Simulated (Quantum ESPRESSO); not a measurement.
# The P K edge of CdPS₃ in polarised light

CdPS₃, trigonal, space group R3 (No. 146); a = 6.224 Å and c = 19.490 Å. The nearest neighbours of the P atom in question are three S at 2.05 Å and one P at 2.23 Å. Quantum ESPRESSO's XSpectra gave the spectrum, with LDA and dipole transitions into the empty bands. One of the 10 atoms of the repeated cell carries a full core hole. The lines are broadened by a Lorentzian of 0.4 eV half width that widens to 1.75 eV at 25 eV.

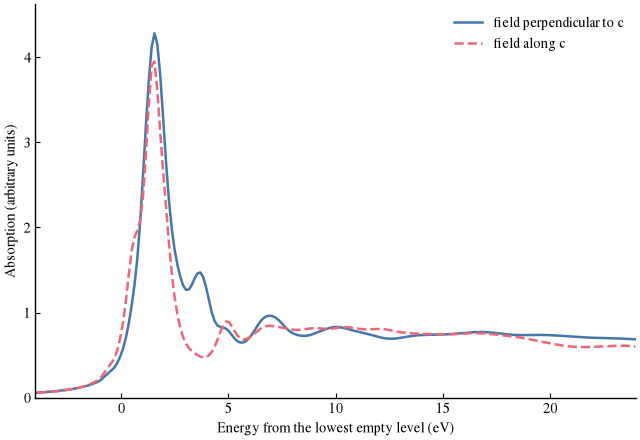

The highest maximum belongs to the field perpendicular to c, at 1.6 eV; the curve for the field along c peaks at 1.5 eV with 93 % of that height. The 1s level is round, so the dependence on direction comes from the empty p states alone. The cell is small for a core hole: its images are 6.2 Å away. The crystal has two inequivalent P sites; this is the curve of one of them, while a measurement adds them all.

Unless a measurement is named, the values are calculated.

Measured cost of the runs behind these results (LDA, CdPS3, 10 atoms, cutoff 40 Ry), all on 4 MPI ranks of Arm Neoverse V2, shared host:

| program | run | k-mesh | core hole | wall time |
| --- | --- | --- | --- | --- |
| Quantum ESPRESSO's pw.x | SCF | 5×5×5 | – | 54 s |
| Quantum ESPRESSO's pw.x | SCF | 4×4×4 | FCH | 36 s |
| Quantum ESPRESSO's xspectra.x | absorption spectrum | 5×5×5 | FCH | 2.2 min |

Each time is that of one step. Some steps read the files of earlier runs, which need not all be listed here.

[This study's Quantum ESPRESSO runs used version 7.5.]
